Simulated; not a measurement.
**Geometry relaxation of TbSbO4 (part 1 of 3)**

System: TbSbO4 (Cmmm, 6 atoms in the cell).
Method: DFT PBE, scalar-relativistic, plane waves, PAW; 4f electrons in the core of a trivalent norm-conserving potential, no spin polarisation.

The structure was made by a generator, so it may or may not be a known phase.

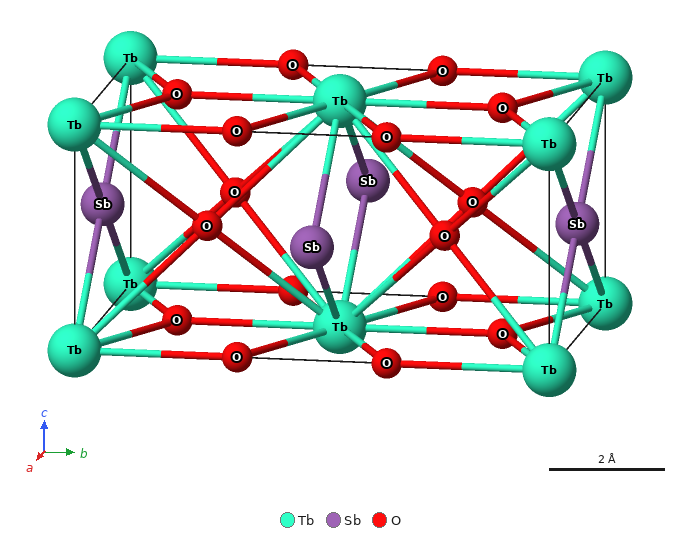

*The starting structure (ball-and-stick view of the cell 2 times as large as that of the calculation, set on its symmetry axes, seen slightly off an axis). An atom can appear more than once, as a periodic image.*

Input file
```yaml
crystal:
  lattice:
    - [2.66680927, -4.21166004, 0.0]
    - [2.66680927, 4.21166004, 0.0]
    - [0.0, 0.0, 4.04033199]
  atoms:
    - { symbol: Tb, position: [0.0, 0.0, 0.0] }
    - { symbol: Sb, position: [0.5, 0.5, 0.5] }
    - { symbol: O, position: [0.34245253, 0.65754747, 0.0] }
    - { symbol: O, position: [0.65754747, 0.34245253, 0.0] }
    - { symbol: O, position: [0.5, 0.0, 0.5] }
    - { symbol: O, position: [0.0, 0.5, 0.5] }
basis:
  ecutwfc: 690
kpoints:
  mp_grid: { grid: [4, 4, 4] }
hamiltonian:
  xc: pbe
  pseudopotentials:
    kind: paw
    paw: { Tb: "pseudopotentials/pbe/nc/lanthanide_3plus/Tb.nc.paw" }
scf:
  occupations: { method: gaussian, width: 0.1 }
  lower_state_search: "off"
output:
  forces: true
  stress: true
  eigenvalues: true
relax:
  adjacent_minimum: "off"
  f_tol: 0.04
  max_steps: 70
  cell: { stress_tol: 0.4 }
```

Run on 1 thread of Arm Neoverse V1, 24 GiB of memory available, shared host.

Command:
```bash
dft run input.yaml --threads 1 --pin off --max-ram 2560MiB --backend cpu --events-out ev --progress --plain --runs-dir out
```

The program's output
```
Tb: read from a norm-conserving record beside PAW files; such a site has no one-centre terms, and under a hybrid no exact exchange with its core (scaled_semilocal), whatever hamiltonian.pseudopotentials.frozen_core_exchange says
Engine: dft, aarch64-unknown-linux-gnu
Pseudopotentials: kind: paw
Pseudopotential: Tb, nc, valence charge 11, recommended cutoff 680.284656 eV (normal), [file]
Pseudopotential: Sb, paw, valence charge 15, recommended cutoff 420 eV (normal), Sb.paw
Pseudopotential: O, paw, valence charge 6, recommended cutoff 420 eV (normal), O.paw
Functional definition: PBE
  parameter kappa = 0.804
  parameter beta = 0.06672455060314922
  exchange = pbe_x(kappa = kappa, mu = beta*pi^2/3)
  correlation = pbe_c(beta = beta)
Crystal: 6 atoms, lattice volume = 90.760 Å³
Basis set: ecut = 690 eV, 3745 PW (Γ), exchange–correlation on 90×90×72 points (8 copies of the dense FFT grid, shifted against one another)
Bands: 31, of which v1, the nominal top of the filled ones, is band 25 counted from 1 (24 counted from 0)
Symmetry: 8 space group operations
Space group: Cmmm (ITA 65), of the structure as read, at distance tolerance 4.5e-5 Å
k-points: 21 of 64
Non-local potential: Tb, projectors of the file, l = 0: 2, l = 1: 2, l = 2: 2, l = 3: 1
Non-local potential: Sb, projectors of the file, l = 0: 2, l = 1: 2, l = 2: 2, l = 3: 2
Non-local potential: O, projectors of the file, l = 0: 2, l = 1: 2, l = 2: 1
PAW form: soft (Blöchl's): semilocal exchange-correlation on the pseudo side does not see the compensation charge
PAW one-centre angular grid: Sb, 590 points (default); XC on 64 Gauss nodes
PAW one-centre angular grid: O, 110 points (default); XC on 64 Gauss nodes
Initial density: superposition of atomic densities (chi_scale 0.1, normalization cell, long waves kept (reshape's long-wave potential 0.08 eV rms))
Initial wavefunctions: pseudopotential atomic-orbital guess
Functional: x = pbe(κ = 0.804, μ = 0.2195149727645171), c = pbe(β = 0.06672455060314922)
SCF iter   1: F=—  HF=-9909.739388 eV  |F-HF|=—  |Δ(HF+E_count)|=         —  Δρ=6.55e-2  dr2=8.19e0  ethr=3.10e-3  ⟨swp⟩=5.5  Hψ=2966  notcnv=0
preconditioner: auto → Kerker (q_TF=auto, 2.470 Å⁻¹)  [metal: Δε(μ)=0.044 eV  Ē_g=11.887 eV  σ=0.100 eV  W_gap=0.24  n_scr=22 (ndim 8)  ℏωp=24.0 eV  f_vac=0.000  D(μ)=8.51/eV (n_scr^D=110)]
SCF iter   2: F=—  HF=-9908.249249 eV  |F-HF|=—  |Δ(HF+E_count)|=    1.49e0  Δρ=3.67e-2  dr2=3.36e0  ethr=3.10e-3  ⟨swp⟩=3.0  Hψ=1454  notcnv=0  defer=19
SCF iter   3: F=—  HF=-9907.178809 eV  |F-HF|=—  |Δ(HF+E_count)|=    1.07e0  Δρ=1.21e-2  dr2=2.95e-1  ethr=3.10e-3  ⟨swp⟩=3.7  Hψ=1608  notcnv=0  defer=19
SCF iter   4: F=—  HF=-9907.093489 eV  |F-HF|=—  |Δ(HF+E_count)|=   8.53e-2  Δρ=4.88e-3  dr2=2.16e-2  ethr=5.89e-4  ⟨swp⟩=3.6  Hψ=1188  notcnv=0  defer=17
SCF iter   5: F=—  HF=-9907.091691 eV  |F-HF|=—  |Δ(HF+E_count)|=   1.80e-3  Δρ=1.90e-3  dr2=2.44e-3  ethr=4.32e-5  ⟨swp⟩=2.9  Hψ=1148  notcnv=0  defer=15
SCF iter   6: F=—  HF=-9907.091640 eV  |F-HF|=—  |Δ(HF+E_count)|=   5.16e-5  Δρ=6.43e-4  dr2=2.54e-4  ethr=4.89e-6  ⟨swp⟩=2.2  Hψ=850  notcnv=0  defer=15
SCF iter   7: F=—  HF=-9907.091659 eV  |F-HF|=—  |Δ(HF+E_count)|=   1.92e-5  Δρ=1.54e-4  dr2=2.71e-5  ethr=5.07e-7  ⟨swp⟩=2.6  Hψ=1101  notcnv=0  defer=15
SCF iter   8: F=—  HF=-9907.091641 eV  |F-HF|=—  |Δ(HF+E_count)|=   1.77e-5  Δρ=5.24e-5  dr2=3.38e-6  ethr=5.42e-8  ⟨swp⟩=2.7  Hψ=1163  notcnv=0  defer=15
SCF iter   9: F=—  HF=-9907.091642 eV  |F-HF|=—  |Δ(HF+E_count)|=   2.67e-7  Δρ=2.01e-5  dr2=4.48e-7  ethr=6.76e-9  ⟨swp⟩=3.3  Hψ=1274  notcnv=0  defer=15
SCF iter  10: F=-9907.091642 eV  HF=-9907.091642 eV  |F-HF|=1.01e-8  |Δ(HF+E_count)|=   8.16e-9  Δρ=7.33e-6  dr2=3.83e-8  ethr=2.00e-10  ⟨swp⟩=10.8  Hψ=3306  notcnv=0
SCF 1 converged in 10 iterations: F = -9907.091642 eV  dr2 = 3.83e-8
  greatest PAW one-centre occupation: 0.996 electrons in one spin orbital (limit 2), on the Sb atom at site 1 (counted from 0), in its partial waves of l = 2
relax step   1: F+E_penalty+E_count = -9907.09164153 eV  Δ(F+E_penalty+E_count) = +0.000e0 eV  max|allowed force component| = 1.097e0 eV/Å  Δτ_max = 0.0000 Å  P = -17.611 GPa  Ω = 90.760 Å³  (10 SCF iters, dr2 threshold 1.00e-7 eV, accepted)
Crystal: 6 atoms, lattice volume = 85.781 Å³
Basis set: ecut = 690 eV, 3539 PW (Γ), exchange–correlation on 90×90×72 points (8 copies of the dense FFT grid, shifted against one another)
Initial density: handed on by an earlier stage of this run
Initial wavefunctions: those handed on with the density
iter 1 solved again at ethr=1.24e-3 eV; its pass at ethr=3.10e-3 eV (dr2=6.22e-1 eV) is discarded
SCF iter   1: F=—  HF=-9908.461747 eV  |F-HF|=—  |Δ(HF+E_count)|=         —  Δρ=2.54e-2  dr2=6.25e-1  ethr=1.24e-3  ⟨swp⟩=1.3  Hψ=3859  notcnv=0
preconditioner: auto → Kerker (q_TF=auto, 2.494 Å⁻¹)  [metal: Δε(μ)=0.041 eV  Ē_g=11.683 eV  σ=0.100 eV  W_gap=0.22  n_scr=22 (ndim 8)  ℏωp=24.7 eV  f_vac=0.000  D(μ)=3.82/eV (n_scr^D=30)]
SCF iter   2: F=—  HF=-9908.382553 eV  |F-HF|=—  |Δ(HF+E_count)|=   7.92e-2  Δρ=7.07e-3  dr2=6.81e-2  ethr=1.24e-3  ⟨swp⟩=2.0  Hψ=760  notcnv=0
SCF iter   3: F=—  HF=-9908.375273 eV  |F-HF|=—  |Δ(HF+E_count)|=   7.28e-3  Δρ=2.84e-3  dr2=4.33e-3  ethr=1.36e-4  ⟨swp⟩=1.9  Hψ=788  notcnv=0
SCF iter   4: F=—  HF=-9908.375033 eV  |F-HF|=—  |Δ(HF+E_count)|=   2.40e-4  Δρ=2.05e-3  dr2=2.72e-3  ethr=8.66e-6  ⟨swp⟩=2.0  Hψ=1020  notcnv=0
SCF iter   5: F=—  HF=-9908.374789 eV  |F-HF|=—  |Δ(HF+E_count)|=   2.44e-4  Δρ=4.25e-4  dr2=2.49e-4  ethr=5.44e-6  ⟨swp⟩=1.4  Hψ=648  notcnv=0
SCF iter   6: F=—  HF=-9908.374744 eV  |F-HF|=—  |Δ(HF+E_count)|=   4.56e-5  Δρ=3.39e-4  dr2=8.76e-5  ethr=4.98e-7  ⟨swp⟩=2.1  Hψ=878  notcnv=0
SCF iter   7: F=—  HF=-9908.374739 eV  |F-HF|=—  |Δ(HF+E_count)|=   4.18e-6  Δρ=1.09e-4  dr2=1.02e-5  ethr=1.75e-7  ⟨swp⟩=1.2  Hψ=643  notcnv=0
SCF iter   8: F=-9908.374739 eV  HF=-9908.374739 eV  |F-HF|=4.87e-8  |Δ(HF+E_count)|=   6.54e-7  Δρ=8.83e-6  dr2=1.20e-7  ethr=1.20e-9  ⟨swp⟩=7.4  Hψ=3092  notcnv=0
SCF 2 converged in 8 iterations: F = -9908.374739 eV  dr2 = 1.20e-7
relax step   2: F+E_penalty+E_count = -9908.37473865 eV  Δ(F+E_penalty+E_count) = -1.283e0 eV  max|allowed force component| = 3.995e-1 eV/Å  Δτ_max = 0.0366 Å  P = -15.845 GPa  Ω = 85.781 Å³  energy of the carried Pulay correction = +1.394e-4 eV  (8 SCF iters, dr2 threshold 6.00e-7 eV, accepted)
Crystal: 6 atoms, lattice volume = 81.399 Å³
Basis set: ecut = 690 eV, 3359 PW (Γ), exchange–correlation on 90×90×72 points (8 copies of the dense FFT grid, shifted against one another)
iter 1 solved again at ethr=8.87e-4 eV; its pass at ethr=3.10e-3 eV (dr2=4.43e-1 eV) is discarded
SCF iter   1: F=—  HF=-9909.677231 eV  |F-HF|=—  |Δ(HF+E_count)|=         —  Δρ=2.16e-2  dr2=4.46e-1  ethr=8.87e-4  ⟨swp⟩=1.3  Hψ=3959  notcnv=0
preconditioner: auto → Kerker (q_TF=auto, 2.515 Å⁻¹)  [metal: Δε(μ)=0.034 eV  Ē_g=12.073 eV  σ=0.100 eV  W_gap=0.19  n_scr=22 (ndim 8)  ℏωp=25.4 eV  f_vac=0.000  D(μ)=2.89/eV (n_scr^D=22)]
SCF iter   2: F=—  HF=-9909.603897 eV  |F-HF|=—  |Δ(HF+E_count)|=   7.33e-2  Δρ=8.70e-3  dr2=8.97e-2  ethr=8.87e-4  ⟨swp⟩=2.0  Hψ=787  notcnv=0
SCF iter   3: F=—  HF=-9909.588706 eV  |F-HF|=—  |Δ(HF+E_count)|=   1.52e-2  Δρ=2.28e-3  dr2=4.42e-3  ethr=1.79e-4  ⟨swp⟩=2.0  Hψ=899  notcnv=0  defer=1
SCF iter   4: F=—  HF=-9909.587667 eV  |F-HF|=—  |Δ(HF+E_count)|=   1.04e-3  Δρ=8.81e-4  dr2=9.36e-4  ethr=8.84e-6  ⟨swp⟩=2.3  Hψ=1060  notcnv=0  defer=1
SCF iter   5: F=—  HF=-9909.587522 eV  |F-HF|=—  |Δ(HF+E_count)|=   1.45e-4  Δρ=3.41e-4  dr2=9.45e-5  ethr=1.87e-6  ⟨swp⟩=2.2  Hψ=931  notcnv=0  defer=1
SCF iter   6: F=—  HF=-9909.587497 eV  |F-HF|=—  |Δ(HF+E_count)|=   2.51e-5  Δρ=8.17e-5  dr2=6.77e-6  ethr=1.89e-7  ⟨swp⟩=2.6  Hψ=1064  notcnv=0  defer=1
SCF iter   7: F=—  HF=-9909.587497 eV  |F-HF|=—  |Δ(HF+E_count)|=   3.34e-8  Δρ=3.07e-5  dr2=1.03e-6  ethr=1.35e-8  ⟨swp⟩=2.9  Hψ=1158  notcnv=0  defer=1
SCF iter   8: F=-9909.587497 eV  HF=-9909.587497 eV  |F-HF|=5.52e-8  |Δ(HF+E_count)|=   1.61e-7  Δρ=8.63e-6  dr2=1.19e-7  ethr=1.20e-9  ⟨swp⟩=8.5  Hψ=2890  notcnv=0
SCF 3 converged in 8 iterations: F = -9909.587497 eV  dr2 = 1.19e-7
relax step   3: F+E_penalty+E_count = -9909.58749679 eV  Δ(F+E_penalty+E_count) = -1.213e0 eV  max|allowed force component| = 3.640e-1 eV/Å  Δτ_max = 0.0100 Å  P = -13.337 GPa  Ω = 81.399 Å³  energy of the carried Pulay correction = +2.688e-4 eV  (8 SCF iters, dr2 threshold 6.00e-7 eV, accepted)
Crystal: 6 atoms, lattice volume = 77.516 Å³
Basis set: ecut = 690 eV, 3193 PW (Γ), exchange–correlation on 90×90×72 points (8 copies of the dense FFT grid, shifted against one another)
iter 1 solved again at ethr=5.73e-4 eV; its pass at ethr=3.10e-3 eV (dr2=2.87e-1 eV) is discarded
SCF iter   1: F=—  HF=-9910.783601 eV  |F-HF|=—  |Δ(HF+E_count)|=         —  Δρ=1.86e-2  dr2=2.88e-1  ethr=5.73e-4  ⟨swp⟩=1.5  Hψ=3989  notcnv=0
preconditioner: auto → Kerker (q_TF=auto, 2.536 Å⁻¹)  [metal: Δε(μ)=0.009 eV  Ē_g=16.640 eV  σ=0.100 eV  W_gap=0.05  n_scr=22 (ndim 8)  ℏωp=29.2 eV  f_vac=0.000  D(μ)=3.71/eV (n_scr^D=34)]
SCF iter   2: F=—  HF=-9910.733298 eV  |F-HF|=—  |Δ(HF+E_count)|=   5.03e-2  Δρ=7.49e-3  dr2=5.96e-2  ethr=5.73e-4  ⟨swp⟩=2.2  Hψ=842  notcnv=0
SCF iter   3: F=—  HF=-9910.722655 eV  |F-HF|=—  |Δ(HF+E_count)|=   1.06e-2  Δρ=1.96e-3  dr2=3.88e-3  ethr=1.19e-4  ⟨swp⟩=2.2  Hψ=884  notcnv=0
SCF iter   4: F=—  HF=-9910.721795 eV  |F-HF|=—  |Δ(HF+E_count)|=   8.60e-4  Δρ=6.77e-4  dr2=3.95e-4  ethr=7.75e-6  ⟨swp⟩=2.3  Hψ=1011  notcnv=0
SCF iter   5: F=—  HF=-9910.721735 eV  |F-HF|=—  |Δ(HF+E_count)|=   5.96e-5  Δρ=2.81e-4  dr2=6.02e-5  ethr=7.91e-7  ⟨swp⟩=2.3  Hψ=1031  notcnv=0
SCF iter   6: F=—  HF=-9910.721732 eV  |F-HF|=—  |Δ(HF+E_count)|=   3.91e-6  Δρ=8.99e-5  dr2=8.35e-6  ethr=1.20e-7  ⟨swp⟩=2.8  Hψ=1253  notcnv=0
SCF iter   7: F=—  HF=-9910.721731 eV  |F-HF|=—  |Δ(HF+E_count)|=   6.61e-7  Δρ=2.20e-5  dr2=6.97e-7  ethr=1.67e-8  ⟨swp⟩=2.4  Hψ=1148  notcnv=0
SCF iter   8: F=-9910.721731 eV  HF=-9910.721731 eV  |F-HF|=5.16e-8  |Δ(HF+E_count)|=   1.38e-7  Δρ=8.13e-6  dr2=1.23e-7  ethr=1.20e-9  ⟨swp⟩=7.0  Hψ=2921  notcnv=0
SCF 4 converged in 8 iterations: F = -9910.721731 eV  dr2 = 1.23e-7
relax step   4: F+E_penalty+E_count = -9910.72173073 eV  Δ(F+E_penalty+E_count) = -1.134e0 eV  max|allowed force component| = 9.480e-1 eV/Å  Δτ_max = 0.0121 Å  P = -9.064 GPa  Ω = 77.516 Å³  energy of the carried Pulay correction = +3.891e-4 eV  (8 SCF iters, dr2 threshold 6.00e-7 eV, accepted)
Crystal: 6 atoms, lattice volume = 74.119 Å³
Basis set: ecut = 690 eV, 3081 PW (Γ), exchange–correlation on 90×90×72 points (8 copies of the dense FFT grid, shifted against one another)
iter 1 solved again at ethr=8.06e-4 eV; its pass at ethr=3.10e-3 eV (dr2=4.03e-1 eV) is discarded
SCF iter   1: F=—  HF=-9911.783267 eV  |F-HF|=—  |Δ(HF+E_count)|=         —  Δρ=2.52e-2  dr2=4.04e-1  ethr=8.06e-4  ⟨swp⟩=1.2  Hψ=4049  notcnv=0
preconditioner: auto → Kerker (q_TF=auto, 2.555 Å⁻¹)  [metal: Δε(μ)=0.025 eV  Ē_g=17.086 eV  σ=0.100 eV  W_gap=0.14  n_scr=22 (ndim 8)  ℏωp=29.9 eV  f_vac=0.000  D(μ)=3.99/eV (n_scr^D=36)]
SCF iter   2: F=—  HF=-9911.709165 eV  |F-HF|=—  |Δ(HF+E_count)|=   7.41e-2  Δρ=1.00e-2  dr2=8.36e-2  ethr=8.06e-4  ⟨swp⟩=2.1  Hψ=868  notcnv=0
SCF iter   3: F=—  HF=-9911.693823 eV  |F-HF|=—  |Δ(HF+E_count)|=   1.53e-2  Δρ=2.64e-3  dr2=4.88e-3  ethr=1.67e-4  ⟨swp⟩=2.1  Hψ=903  notcnv=0
SCF iter   4: F=—  HF=-9911.693070 eV  |F-HF|=—  |Δ(HF+E_count)|=   7.53e-4  Δρ=1.43e-3  dr2=1.31e-3  ethr=9.76e-6  ⟨swp⟩=2.3  Hψ=992  notcnv=0
SCF iter   5: F=—  HF=-9911.692889 eV  |F-HF|=—  |Δ(HF+E_count)|=   1.81e-4  Δρ=7.82e-4  dr2=2.42e-4  ethr=2.62e-6  ⟨swp⟩=2.2  Hψ=960  notcnv=0
SCF iter   6: F=—  HF=-9911.692845 eV  |F-HF|=—  |Δ(HF+E_count)|=   4.37e-5  Δρ=2.04e-4  dr2=2.60e-5  ethr=4.85e-7  ⟨swp⟩=1.9  Hψ=711  notcnv=0
SCF iter   7: F=—  HF=-9911.692843 eV  |F-HF|=—  |Δ(HF+E_count)|=   2.25e-6  Δρ=3.53e-5  dr2=1.18e-6  ethr=5.21e-8  ⟨swp⟩=2.0  Hψ=919  notcnv=0
SCF iter   8: F=-9911.692843 eV  HF=-9911.692843 eV  |F-HF|=7.88e-8  |Δ(HF+E_count)|=   8.53e-8  Δρ=9.16e-6  dr2=1.54e-7  ethr=1.20e-9  ⟨swp⟩=7.8  Hψ=3110  notcnv=0
SCF 5 converged in 8 iterations: F = -9911.692843 eV  dr2 = 1.54e-7
relax step   5: F+E_penalty+E_count = -9911.69284323 eV  Δ(F+E_penalty+E_count) = -9.711e-1 eV  max|allowed force component| = 6.437e-1 eV/Å  Δτ_max = 0.0384 Å  P = -2.889 GPa  Ω = 74.119 Å³  energy of the carried Pulay correction = +4.990e-4 eV  (8 SCF iters, dr2 threshold 6.00e-7 eV, accepted)
Crystal: 6 atoms, lattice volume = 72.030 Å³
Basis set: ecut = 690 eV, 2939 PW (Γ), exchange–correlation on 90×90×72 points (8 copies of the dense FFT grid, shifted against one another)
iter 1 solved again at ethr=5.40e-4 eV; its pass at ethr=3.10e-3 eV (dr2=2.70e-1 eV) is discarded
```

Cost: the PBE cell relaxation behind this (6 atoms in its input) took 90 s of wall time on one thread of Arm Neoverse V1. The machine was shared, and the program was a development build.
